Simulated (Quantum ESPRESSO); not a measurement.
# CrPdO2: parallel and opposed starts, part 2 of 2

Does CrPdO2 prefer parallel or opposed moments, or none?

Quantum ESPRESSO 7.5; PBE; plane waves with GBRV 1.5 PBE potentials, no spin-orbit coupling.

So far, absolute magnetization (μB): step 2 (run 1, typed as ferro +) 2.94.

### 3. Run 2 (antiferro q=(0,1/2,1/2) +−)

This order needs a doubled cell of 8 atoms. The wavevector q is in fractions of the reciprocal vectors of the crystal's primitive cell, as the cells of these inputs are built from it; moments change sign between cells as cos(2π q·R).

Contents of pw.in:

```
&CONTROL
  calculation = 'scf'
  prefix = 'pwscf'
  outdir = './tmp'
  pseudo_dir = './pseudo'
  disk_io = 'nowf'
/
&SYSTEM
  ibrav = 0
  celldm(1) = 8
  nat = 8
  ntyp = 4
  ecutwfc = 40
  ecutrho = 280
  nbnd = 55
  occupations = 'smearing'
  smearing = 'fd'
  degauss = 0.00734986
  nspin = 2
  starting_magnetization(1) = 0.2143
  starting_magnetization(2) = -0.2143
  starting_magnetization(3) = 0
  starting_magnetization(4) = 0
/
&ELECTRONS
  conv_thr = 1.6d-08
  electron_maxstep = 150
  mixing_beta = 0.3
/
ATOMIC_SPECIES
Cr1    51.9961 cr_pbe_v1.5.uspp.F.UPF
Cr2    51.9961 cr_pbe_v1.5.uspp.F.UPF
Pd    106.4200 pd_pbe_v1.4.uspp.F.UPF
O      15.9990 o_pbe_v1.2.uspp.F.UPF
CELL_PARAMETERS alat
   0.3477229035402    0.2007579119502    1.4218766217815
  -0.6954458070804    0.4015158239003    2.8437532435629
  -0.3477229035402   -0.2007579119738    2.8437532435629
ATOMIC_POSITIONS crystal
Cr1     0.5000000000    0.0000000000    0.5000000000
Cr2     0.5000000000    0.5000000000    0.5000000000
Pd      0.0000000000    0.0000000000    0.0000000000
Pd      0.0000000000    0.5000000000    0.0000000000
O       0.8886740900    0.0000000000    0.8886740900
O       0.8886740900    0.5000000000    0.8886740900
O       0.1113259100    0.0000000000    0.1113259100
O       0.1113259100    0.5000000000    0.1113259100
K_POINTS automatic
8 4 8 0 0 0
```

Launch:

```sh
$ OMP_NUM_THREADS=1 mpirun -n 4 pw.x -nk 4 -in pw.in > pw.out
```

The log of the run:

```text
[banner, memory and clock lines left out]
Program PWSCF v.7.5 starts

     Message from routine setup:
     using ibrav=0 with symmetry is DISCOURAGED, use correct ibrav instead

     bravais-lattice index     =            0
     lattice parameter (alat)  =       8.0000  a.u.
     unit-cell volume          =     609.8445 (a.u.)^3
     number of atoms/cell      =            8
     number of atomic types    =            4
     number of electrons       =        84.00
     number of Kohn-Sham states=           55
     kinetic-energy cutoff     =      40.0000  Ry
     charge density cutoff     =     280.0000  Ry
     scf convergence threshold =      1.6E-08
     mixing beta               =       0.3000
     number of iterations used =            8  plain     mixing
     Exchange-correlation= SLA  PW   PBE  PBE
                           (   1   4   3   4   0   0   0)

     celldm(1)=   8.000000  celldm(2)=   0.000000  celldm(3)=   0.000000
     celldm(4)=   0.000000  celldm(5)=   0.000000  celldm(6)=   0.000000

     crystal axes: (cart. coord. in units of alat)
               a(1) = (   0.347723   0.200758   1.421877 )
               a(2) = (  -0.695446   0.401516   2.843753 )
               a(3) = (  -0.347723  -0.200758   2.843753 )

     reciprocal axes: (cart. coord. in units 2 pi/alat)
               b(1) = (  1.437927  0.830187  0.234432 )
               b(2) = ( -0.718963  1.245281  0.000000 )
               b(3) = (  0.000000 -1.660375  0.234432 )

     PseudoPot. # 1 for Cr read from file:
     cr_pbe_v1.5.uspp.F.UPF
     Pseudo is Ultrasoft + core correction, Zval = 14.0

     PseudoPot. # 2 for Cr read from file:
     cr_pbe_v1.5.uspp.F.UPF
     Pseudo is Ultrasoft + core correction, Zval = 14.0

     PseudoPot. # 3 for Pd read from file:
     pd_pbe_v1.4.uspp.F.UPF
     Pseudo is Ultrasoft + core correction, Zval = 16.0

     PseudoPot. # 4 for O  read from file:
     o_pbe_v1.2.uspp.F.UPF
     Pseudo is Ultrasoft + core correction, Zval =  6.0

     atomic species   valence    mass     pseudopotential
     Cr1              14.00    51.99610     Cr( 1.00)
     Cr2              14.00    51.99610     Cr( 1.00)
     Pd               16.00   106.42000     Pd( 1.00)
     O                 6.00    15.99900     O ( 1.00)

     Starting magnetic structure
     atomic species   magnetization
     Cr1             0.214
     Cr2            -0.214
     Pd              0.000
     O               0.000

      4 Sym. Ops., with inversion, found

   Cartesian axes

     site n.     atom                  positions (alat units)
         1        Cr1    tau(   1) = (   0.0000000  -0.0000000   2.1328149  )
         2        Cr2    tau(   2) = (  -0.3477229   0.2007579   3.5546916  )
         3        Pd     tau(   3) = (   0.0000000   0.0000000   0.0000000  )
         4        Pd     tau(   4) = (  -0.3477229   0.2007579   1.4218766  )
         5        O      tau(   5) = (   0.0000000  -0.0000000   3.7907547  )
         6        O      tau(   6) = (  -0.3477229   0.2007579   5.2126314  )
         7        O      tau(   7) = (   0.0000000  -0.0000000   0.4748751  )
         8        O      tau(   8) = (  -0.3477229   0.2007579   1.8967517  )

     number of k points=    86  Fermi-Dirac smearing, width (Ry)=  0.0073
                       cart. coord. in units 2pi/alat
        k(    1) = (   0.0000000   0.0000000   0.0000000), wk =   0.0039062
        k(    2) = (   0.0000000  -0.2075468   0.0293040), wk =   0.0156250
        k(    3) = (   0.0000000  -0.4150936   0.0586080), wk =   0.0156250
        k(    4) = (   0.0000000  -0.6226405   0.0879120), wk =   0.0156250
        k(    5) = (  -0.0000000   0.8301873  -0.1172160), wk =   0.0039062
        [... 81 further k-points ...]

     Dense  grid:    48243 G-vectors     FFT dimensions: (  64, 125, 125)

     Smooth grid:    20879 G-vectors     FFT dimensions: (  48,  96,  96)

     Check: negative core charge=   -0.000005
     Generating pointlists ...
     new r_m :   0.1921 (alat units)  1.5370 (a.u.) for type    1
     new r_m :   0.1921 (alat units)  1.5370 (a.u.) for type    2
     new r_m :   0.1959 (alat units)  1.5671 (a.u.) for type    3
     new r_m :   0.1921 (alat units)  1.5370 (a.u.) for type    4

     Initial potential from superposition of free atoms

     starting charge      80.9999, renormalised to      84.0000

     negative rho (up, down):  7.922E-02 7.941E-02
     Starting wfcs are   60 randomized atomic wfcs

     Self-consistent Calculation

     iteration #  1     ecut=    40.00 Ry     beta= 0.30
     Davidson diagonalization with overlap
     ethr =  1.00E-02,  avg # of iterations =  5.1

     negative rho (up, down):  7.569E-02 7.556E-02

     total energy              =    -842.17210477 Ry
     estimated scf accuracy    <      81.00981777 Ry

     total magnetization       =    -0.00 Bohr mag/cell
     absolute magnetization    =     3.21 Bohr mag/cell

     iteration #  2     ecut=    40.00 Ry     beta= 0.30
     Davidson diagonalization with overlap
     ethr =  1.00E-02,  avg # of iterations =  4.6

     negative rho (up, down):  7.874E-02 7.859E-02

     total energy              =    -872.29870042 Ry
     estimated scf accuracy    <     166.98574754 Ry

     total magnetization       =     0.00 Bohr mag/cell
     absolute magnetization    =     0.34 Bohr mag/cell

     [... further iterations left out ...]

     iteration # 29     ecut=    40.00 Ry     beta= 0.30
     Davidson diagonalization with overlap
     ethr =  6.25E-11,  avg # of iterations =  2.0

     negative rho (up, down):  8.238E-02 8.290E-02

     total energy              =    -877.80710723 Ry
     estimated scf accuracy    <       0.00000002 Ry

     total magnetization       =    -0.00 Bohr mag/cell
     absolute magnetization    =     5.77 Bohr mag/cell

     iteration # 30     ecut=    40.00 Ry     beta= 0.30
     Davidson diagonalization with overlap
     ethr =  2.04E-11,  avg # of iterations =  2.0

     negative rho (up, down):  8.238E-02 8.290E-02

     Magnetic moment per site  (integrated on atomic sphere of radius R)
     atom   1 (R=0.192)  charge= 10.8969  magn=  2.2405
     atom   2 (R=0.192)  charge= 10.8964  magn= -2.2402
     atom   3 (R=0.196)  charge= 12.0093  magn= -0.0140
     atom   4 (R=0.196)  charge= 12.0103  magn=  0.0140
     atom   5 (R=0.192)  charge=  5.4775  magn= -0.0003
     atom   6 (R=0.192)  charge=  5.4781  magn=  0.0003
     atom   7 (R=0.192)  charge=  5.4775  magn= -0.0003
     atom   8 (R=0.192)  charge=  5.4781  magn=  0.0003

     End of self-consistent calculation

     Number of k-points >= 100: set verbosity='high' to print the bands.

     the Fermi energy is    13.3313 ev

!    total energy              =    -877.80710723 Ry
     estimated scf accuracy    <       0.00000002 Ry
     smearing contrib. (-TS)   =      -0.00648278 Ry
     internal energy E=F+TS    =    -877.80062444 Ry

     The total energy is F=E-TS. E is the sum of the following terms:
     one-electron contribution =    -319.18993128 Ry
     hartree contribution      =     212.05965126 Ry
     xc contribution           =    -137.04659119 Ry
     ewald contribution        =    -633.62375323 Ry

     total magnetization       =     0.00 Bohr mag/cell
     absolute magnetization    =     5.77 Bohr mag/cell

     convergence has been achieved in  30 iterations
```

Elapsed: 39 min, on 4 MPI ranks of Arm Neoverse V1, shared host; peak memory 1.9 GiB.

Spin moment in the atom's sphere by atom:

```tsv
atom	spin moment in the atom's sphere (μB)
Cr1	2.24
Cr2	-2.24
Pd3	-0.01
Pd4	0.01
O5	0.00
O6	0.00
O7	0.00
O8	0.00
```

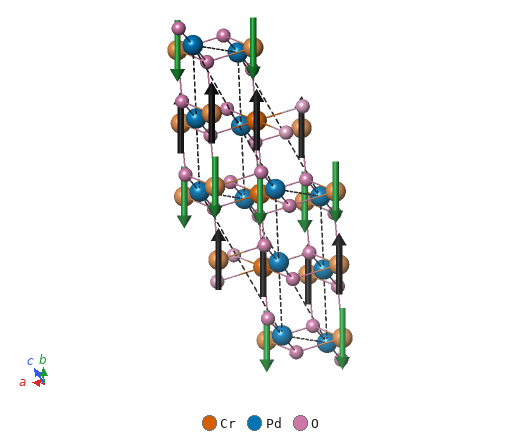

Spin moment in the atom's sphere as arrows, the longest 2.24 μB. Up and down stand for the sign. Arrows give size and sign along the axis of quantisation, drawn up and down the page. The two directions have two colours. Some periodic images of atoms are drawn too.

Numbers from this step:

```yaml
smearing_term_ts: 0.08820 eV
magnetization: 0 μB
absolute_magnetization: 5.775 μB
final_state: antiferromagnetic
```

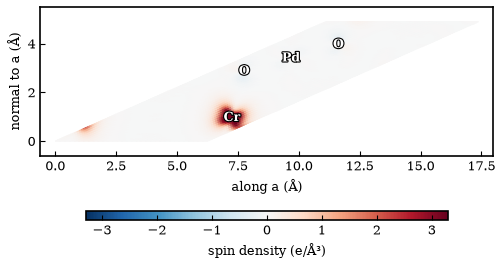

Spin density in the ac plane at fractional y = 0.000, with atoms of Cr and Pd and O within 0.2 Å of it. The map starts off the cell's origin, so that atoms lie inside it.

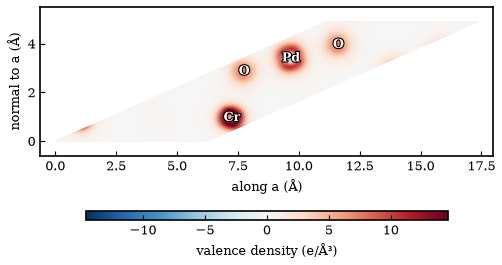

Valence density in the ac plane at fractional y = 0.000, with atoms of Cr and Pd and O within 0.2 Å of it. It is the smooth field of the valence electrons, not physical close to the nuclei. The map starts off the cell's origin, so that atoms lie inside it.

### 4. Run 3 (antiferro q=(0,0,1/2) +−)

The cell is doubled to 8 atoms to hold this order.

Contents of pw.in:

```
&CONTROL
  calculation = 'scf'
  prefix = 'pwscf'
  outdir = './tmp'
  pseudo_dir = './pseudo'
  disk_io = 'nowf'
/
&SYSTEM
  ibrav = 0
  celldm(1) = 8
  nat = 8
  ntyp = 4
  ecutwfc = 40
  ecutrho = 280
  nbnd = 55
  occupations = 'smearing'
  smearing = 'fd'
  degauss = 0.00734986
  nspin = 2
  starting_magnetization(1) = 0.2143
  starting_magnetization(2) = -0.2143
  starting_magnetization(3) = 0
  starting_magnetization(4) = 0
/
&ELECTRONS
  conv_thr = 1.6d-08
  electron_maxstep = 150
  mixing_beta = 0.3
/
ATOMIC_SPECIES
Cr1    51.9961 cr_pbe_v1.5.uspp.F.UPF
Cr2    51.9961 cr_pbe_v1.5.uspp.F.UPF
Pd    106.4200 pd_pbe_v1.4.uspp.F.UPF
O      15.9990 o_pbe_v1.2.uspp.F.UPF
CELL_PARAMETERS alat
   0.3477229035402    0.2007579119502    1.4218766217815
  -0.3477229035402    0.2007579119502    1.4218766217815
   0.0000000000000   -0.8030316478479    2.8437532435629
ATOMIC_POSITIONS crystal
Cr1     0.5000000000    0.5000000000    0.2500000000
Cr2     0.5000000000    0.5000000000    0.7500000000
Pd      0.0000000000    0.0000000000    0.0000000000
Pd      0.0000000000    0.0000000000    0.5000000000
O       0.8886740900    0.8886740900    0.4443370450
O       0.8886740900    0.8886740900    0.9443370450
O       0.1113259100    0.1113259100    0.0556629550
O       0.1113259100    0.1113259100    0.5556629550
K_POINTS automatic
8 8 4 0 0 0
```

The log of the run:

```text
     [... lines left out ...]
Program PWSCF v.7.5 starts
     [... lines left out ...]
     number of atoms/cell      =            8
     [... lines left out ...]
     number of electrons       =        84.00
     number of Kohn-Sham states=           55
     kinetic-energy cutoff     =      40.0000  Ry
     charge density cutoff     =     280.0000  Ry
     scf convergence threshold =      1.6E-08
     [... lines left out ...]
      4 Sym. Ops., with inversion, found ( 2 have fractional translation)
     [... lines left out ...]
     number of k points=    78  Fermi-Dirac smearing, width (Ry)=  0.0073
     [... lines left out ...]
     iteration # 27     ecut=    40.00 Ry     beta= 0.30
     [... lines left out ...]
     Magnetic moment per site  (integrated on atomic sphere of radius R)
     atom   1 (R=0.192)  charge= 10.8961  magn=  2.2361
     atom   2 (R=0.192)  charge= 10.8962  magn= -2.2361
     atom   3 (R=0.196)  charge= 12.0097  magn= -0.0000
     atom   4 (R=0.196)  charge= 12.0097  magn= -0.0000
     atom   5 (R=0.192)  charge=  5.4778  magn= -0.0062
     atom   6 (R=0.192)  charge=  5.4778  magn=  0.0062
     atom   7 (R=0.192)  charge=  5.4778  magn= -0.0062
     atom   8 (R=0.192)  charge=  5.4778  magn=  0.0062
     [... lines left out ...]
     the Fermi energy is    13.3247 ev
!    total energy              =    -877.80788289 Ry
     estimated scf accuracy    <       0.00000001 Ry
     smearing contrib. (-TS)   =      -0.00627940 Ry
     [... lines left out ...]
     total magnetization       =    -0.00 Bohr mag/cell
     absolute magnetization    =     5.73 Bohr mag/cell
     convergence has been achieved in  27 iterations
```

Run time: 14 min. Hardware: 4 MPI ranks; peak memory 1.3 GiB; 58 min of CPU time.

Spin moment in the atom's sphere by atom:

```tsv
atom	spin moment in the atom's sphere (μB)
Cr1	2.24
Cr2	-2.24
Pd3	0.00
Pd4	0.00
O5	-0.01
O6	0.01
O7	-0.01
O8	0.01
```

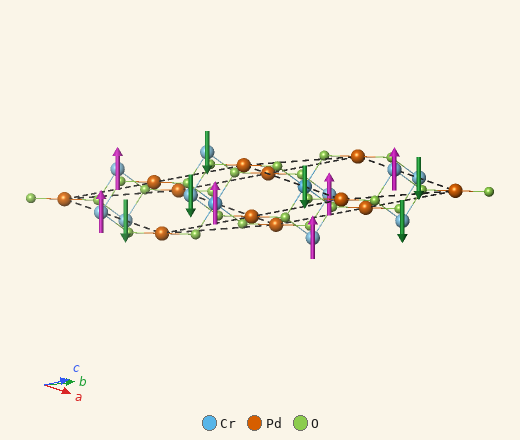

Spin moment in the atom's sphere as arrows, the longest 2.24 μB. Up and down stand for the sign. Arrows give size and sign along the axis of quantisation, drawn up and down the page. The two directions have two colours. Some periodic images of atoms are drawn too.

Numbers from this step:

* smearing term TS: 0.08544 eV
* magnetization: 0 μB
* absolute magnetization: 5.726 μB
* final state: antiferromagnetic

### 5. Start 4: antiferro q=(1/2,1/2,1/2) +−

The cell is doubled to 8 atoms to hold this order.

Contents of pw.in:

```
&CONTROL
  calculation = 'scf'
  prefix = 'pwscf'
  outdir = './tmp'
  pseudo_dir = './pseudo'
  disk_io = 'nowf'
/
&SYSTEM
  ibrav = 0
  celldm(1) = 8
  nat = 8
  ntyp = 4
  ecutwfc = 40
  ecutrho = 280
  nbnd = 55
  occupations = 'smearing'
  smearing = 'fd'
  degauss = 0.00734986
  nspin = 2
  starting_magnetization(1) = 0.2143
  starting_magnetization(2) = -0.2143
  starting_magnetization(3) = 0
  starting_magnetization(4) = 0
/
&ELECTRONS
  conv_thr = 1.6d-08
  electron_maxstep = 150
  mixing_beta = 0.3
/
ATOMIC_SPECIES
Cr1    51.9961 cr_pbe_v1.5.uspp.F.UPF
Cr2    51.9961 cr_pbe_v1.5.uspp.F.UPF
Pd    106.4200 pd_pbe_v1.4.uspp.F.UPF
O      15.9990 o_pbe_v1.2.uspp.F.UPF
CELL_PARAMETERS alat
   0.6954458070804    0.4015158239003    2.8437532435629
   0.0000000000000    0.4015158239003    2.8437532435629
   0.3477229035402   -0.2007579119738    2.8437532435629
ATOMIC_POSITIONS crystal
Cr1     0.7500000000    0.5000000000    0.5000000000
Cr2     0.2500000000    0.5000000000    0.5000000000
Pd      0.0000000000    0.0000000000    0.0000000000
Pd      0.5000000000    0.0000000000    0.0000000000
O       0.5556629550    0.8886740900    0.8886740900
O       0.0556629550    0.8886740900    0.8886740900
O       0.9443370450    0.1113259100    0.1113259100
O       0.4443370450    0.1113259100    0.1113259100
K_POINTS automatic
4 8 8 0 0 0
```

The log of the run:

```text
     [... lines left out ...]
Program PWSCF v.7.5 starts
     [... lines left out ...]
     number of atoms/cell      =            8
     [... lines left out ...]
     number of electrons       =        84.00
     number of Kohn-Sham states=           55
     kinetic-energy cutoff     =      40.0000  Ry
     charge density cutoff     =     280.0000  Ry
     scf convergence threshold =      1.6E-08
     [... lines left out ...]
     12 Sym. Ops., with inversion, found ( 6 have fractional translation)
     [... lines left out ...]
     number of k points=    35  Fermi-Dirac smearing, width (Ry)=  0.0073
     [... lines left out ...]
     iteration # 26     ecut=    40.00 Ry     beta= 0.30
     [... lines left out ...]
     Magnetic moment per site  (integrated on atomic sphere of radius R)
     atom   1 (R=0.192)  charge= 10.9014  magn=  2.2921
     atom   2 (R=0.192)  charge= 10.9014  magn= -2.2921
     atom   3 (R=0.196)  charge= 12.0101  magn=  0.0000
     atom   4 (R=0.196)  charge= 12.0101  magn=  0.0000
     atom   5 (R=0.192)  charge=  5.4775  magn=  0.0132
     atom   6 (R=0.192)  charge=  5.4775  magn= -0.0132
     atom   7 (R=0.192)  charge=  5.4775  magn=  0.0132
     atom   8 (R=0.192)  charge=  5.4775  magn= -0.0132
     [... lines left out ...]
     the Fermi energy is    13.3357 ev
!    total energy              =    -877.80274415 Ry
     estimated scf accuracy    <       0.00000001 Ry
     smearing contrib. (-TS)   =      -0.00688617 Ry
     [... lines left out ...]
     total magnetization       =     0.00 Bohr mag/cell
     absolute magnetization    =     5.79 Bohr mag/cell
     convergence has been achieved in  26 iterations
```

The job ended after 31 min (4 MPI ranks; peak memory 2.9 GiB; 2.1 h of CPU time).

Read from the output:

```yaml
smearing_term_ts: 0.09369 eV
magnetization: 0 μB
absolute_magnetization: 5.789 μB
final_state: antiferromagnetic
largest_moment: 2.292 μB
```

### 6. Run 5, typed as no spin polarisation

Contents of pw.in:

```
&CONTROL
  calculation = 'scf'
  prefix = 'pwscf'
  outdir = './tmp'
  pseudo_dir = './pseudo'
  disk_io = 'nowf'
/
&SYSTEM
  ibrav = 0
  celldm(1) = 8
  nat = 4
  ntyp = 3
  ecutwfc = 40
  ecutrho = 280
  nbnd = 30
  occupations = 'smearing'
  smearing = 'fd'
  degauss = 0.00734986
/
&ELECTRONS
  conv_thr = 8d-09
  electron_maxstep = 150
  mixing_beta = 0.3
/
ATOMIC_SPECIES
Cr     51.9961 cr_pbe_v1.5.uspp.F.UPF
Pd    106.4200 pd_pbe_v1.4.uspp.F.UPF
O      15.9990 o_pbe_v1.2.uspp.F.UPF
CELL_PARAMETERS alat
   0.3477229035402    0.2007579119502    1.4218766217815
  -0.3477229035402    0.2007579119502    1.4218766217815
   0.0000000000000   -0.4015158239240    1.4218766217815
ATOMIC_POSITIONS crystal
Cr      0.5000000000    0.5000000000    0.5000000000
Pd      0.0000000000    0.0000000000    0.0000000000
O       0.8886740900    0.8886740900    0.8886740900
O       0.1113259100    0.1113259100    0.1113259100
K_POINTS automatic
8 8 8 0 0 0
```

The log of the run:

```text
     [... lines left out ...]
Program PWSCF v.7.5 starts
     [... lines left out ...]
     number of atoms/cell      =            4
     [... lines left out ...]
     number of electrons       =        42.00
     number of Kohn-Sham states=           30
     kinetic-energy cutoff     =      40.0000  Ry
     charge density cutoff     =     280.0000  Ry
     scf convergence threshold =      8.0E-09
     [... lines left out ...]
     12 Sym. Ops., with inversion, found
     [... lines left out ...]
     number of k points=    65  Fermi-Dirac smearing, width (Ry)=  0.0073
     [... lines left out ...]
     iteration # 36     ecut=    40.00 Ry     beta= 0.30
     [... lines left out ...]
     the Fermi energy is    13.5961 ev
!    total energy              =    -438.82766071 Ry
     estimated scf accuracy    <          4.3E-10 Ry
     smearing contrib. (-TS)   =      -0.01321669 Ry
     [... lines left out ...]
     convergence has been achieved in  36 iterations
```

The job ended after 1.9 min (4 MPI ranks; peak memory 0.37 GiB; 7.5 min of CPU time).

This step gave:

- smearing term TS: 0.1798 eV
- final state: non-magnetic (no spin polarisation)

### 7. Energies of the orders

An order is kept where moments of 0.15 μB or more survive with the typed signs; meshes match where a doubled cell samples the same k points as the first cell.

Orders:

```tsv
start	final state	typed order kept	energy over the lowest (meV a seeded atom)	largest site moment (μB)	net moment (μB a cell of the first run)	mesh matched	CPU time (s)
ferro +	ferromagnetic	yes	44.46	2.305	2.845	yes	688.6
antiferro q=(0,1/2,1/2) +-	antiferromagnetic	yes	5.277	2.241	0	yes	9333
antiferro q=(0,0,1/2) +-	antiferromagnetic	yes	0	2.236	0	yes	3453
antiferro q=(1/2,1/2,1/2) +-	antiferromagnetic	yes	34.96	2.292	0	yes	7491
no spin polarisation	non-magnetic	-	1038	0	0	yes	447.7
```

### 8. What came out

| Property | Result |
| --- | --- |
| lowest state found | antiferromagnetic (from antiferro q=(0,0,1/2) +-) |
| largest site moment | 2.24 μB |
| next state with moments | antiferromagnetic, 5.28 meV a seeded atom higher |
| state without moments | 1038 meV a seeded atom higher |

**Reading.** Forming the moments gains more than four times the spread of the orders, as local moments do. Only these 5 starts were compared; other wavevectors, canted and longer-period orders were not. A computed site moment is spin alone and hangs on the region that is counted: the program's spheres do not touch and miss the tail of the moment. Measured moments hold any orbital part as well, and belong to the order of the sample, which need not be the order of this run. Energies are free energies at an electronic temperature of 1160 K, which lowers moments and differences where the moments are itinerant. No Hubbard term acts here. In such compounds local and semilocal functionals without one often delocalise the d electrons, and can shrink or lose moments and miss the size, sign and order of the couplings. The smearing term is large for its width, so states at the Fermi level are partly filled: at this level the cell is a metal or has a gap of a few widths at most.

Comparison with the measured values:

```
        quantity  measured  in the sphere
moment (Cr) (μB)       2.2  2.24 (+1.6 %)
```

Measured values from arxiv:1403.2804 (2014).

**Verdict.** The moment is off by +1.6 %. No cell relaxation is part of this session.

[Logs and program files are shortened in this print: banners, set-up blocks, solver, clock and traceback lines can be left out without a mark of their own.]

[Logs are printed without paths, hosts, clocks, repeated set-up lines and the standing remarks that a program may print on its own settings, such as how far it seeks lower states.]

[Hosts, paths, dates, database ids (printed as entryN), source tags and the programs' standing remarks are cut or masked in the printed files.]

[Where a cell is said to come from a database of computed structures, the database is the Materials Project.]
